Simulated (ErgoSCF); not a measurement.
**SO2F2 (sulfuryl fluoride): HF/6-311+G(d,p)**

What is the vertical electron affinity of SO2F2 (sulfuryl fluoride) at HF/6-311+G**? 

The calculation is run with ErgoSCF 3.8.

6 further runs of the same task are left out: 3 that didn't finish, 3 set aside as unsound or not needed.

**The experiment to reproduce.**

NIST CCCBDB quotes, for the gas: dipole moment 1.12 D.

How close the calculation comes is told below.

### Step 1. The system as given

SO2F2: 5 atoms, total charge 0, spin state singlet. SMILES: `O=S(=O)(F)F`. The coordinates come from a PBE0-D4/def2-TZVP relaxation.

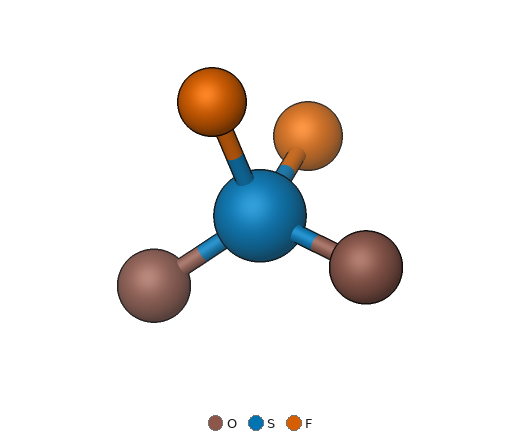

The structure, seen from a chosen angle (oxygen brown, sulfur blue, fluorine orange).

### Step 2. The energy at HF/6-311+G(d,p)

ergo.in reads:

```
set_nthreads("env")
molecule_inline Angstrom
O       -0.388200      -0.151100       1.421700
S        0.070900      -0.096900       0.095900
O        1.129600      -0.862200      -0.418700
F       -1.140900      -0.267600      -0.837400
F        0.328600       1.377800      -0.261400
EOF
basis = "6-311+G**"
charge = 0
scf.use_diagonalization = 1
scf.output_mulliken_pop = 1
scf.max_number_of_iterations = 120
tmpdir = "."
run "HF"
```

The basis set 6-311+G** is read from a file made from the Basis Set Exchange's data (not shown).

On the command line:

```sh
$ ergo < ergo.in
```

The program printed:

```text
[...]
INSC SCF_general constructor, number of basis functions: 118
[...]
INSC Energy   1 =       -383.11054420152
[...]
INDE E_LUMO =          0.06161064224
[...]
INSC Energy  18 =       -746.13018923699  ( diff     -0.000000000005457 )
[...]
RESC CONVERGED after  18 iterations.
RESC FINAL ENERGY:       -746.13018923699
[...]
INSC SCF: dipole_moment_x [atomic units] =      -0.19730517
INSC SCF: dipole_moment_y [atomic units] =       0.26960381
INSC SCF: dipole_moment_z [atomic units] =      -0.26710847
[...]
```

Run time: 48 s. Hardware: 1 thread of AMD EPYC 9R45 (Zen 5), shared host; peak memory 0.27 GiB.

### Step 3. The doublet anion

run.inp reads:

```
set_nthreads(1)
molecule_inline
O     -0.73359168    -0.28553762     2.68662363
S      0.13398158    -0.18311446     0.18122474
O      2.13463463    -1.62932186    -0.79122833
F     -2.15598854    -0.50569071    -1.58245666
F      0.62096400     2.60366465    -0.49397441
EOF
charge = -1
scf.max_number_of_iterations = 120
spin_polarization = 1
tmpdir = "."
basis = "6-311+G**"
scf.use_diagonalization = 1
scf.output_mulliken_pop = 1
run "HF"
```

The basis set 6-311+G** is read from a file made from the Basis Set Exchange's data (not shown).

On the command line:

```sh
$ ergo < run.inp
```

The program printed:

```text
[...]
INSC SCF_general constructor, number of basis functions: 118
[...]
INSC Energy   1 =       -387.74561877575
[...]
INDE E_LUMO =          0.21123460301
[...]
INSC Energy  23 =       -746.06987452172  ( diff     -0.000000000022283 )
[...]
RESC CONVERGED after  23 iterations.
RESC FINAL ENERGY:       -746.06987452172
RESC FINAL <S2> =          0.75104358715
[...]
INSC SCF: dipole_moment_x [atomic units] =      -0.04308407
INSC SCF: dipole_moment_y [atomic units] =       0.05917157
INSC SCF: dipole_moment_z [atomic units] =      -0.05801252
[...]
```

Wall time 1.7 min (1 thread of AMD EPYC 9R45 (Zen 5), shared host); peak memory 0.27 GiB.

### Step 4. Results

Level: HF/6-311+G**.

| quantity | value |
| --- | --- |
| singlet SO2F2: total energy | -746.13019 Eh |
| singlet SO2F2: dipole moment | 1.09 D |
| doublet anion: total energy | -746.06987 Eh |
| doublet anion: ⟨S²⟩ | 0.751 |
| vertical electron affinity (to the doublet anion) | -1.641 eV |

The anion lies 1.64 eV (158 kJ/mol) above the neutral: the electron isn't bound at this level, and such a value depends on the basis. Hartree–Fock misses the correlation that binds many anions. Mulliken charges (singlet SO2F2) run from -0.32 on O1 to +0.98 on S2; in a basis this large or diffuse they mean little. At HF/6-311+G**: Experiment gives 1.12 D for the dipole moment (NIST CCCBDB), so the computed value is 0.03 D (2.9 %) too low. Mulliken charges (doublet anion) run from -1.47 on S2 to +0.21 on O3; in a basis this large or diffuse they mean little.
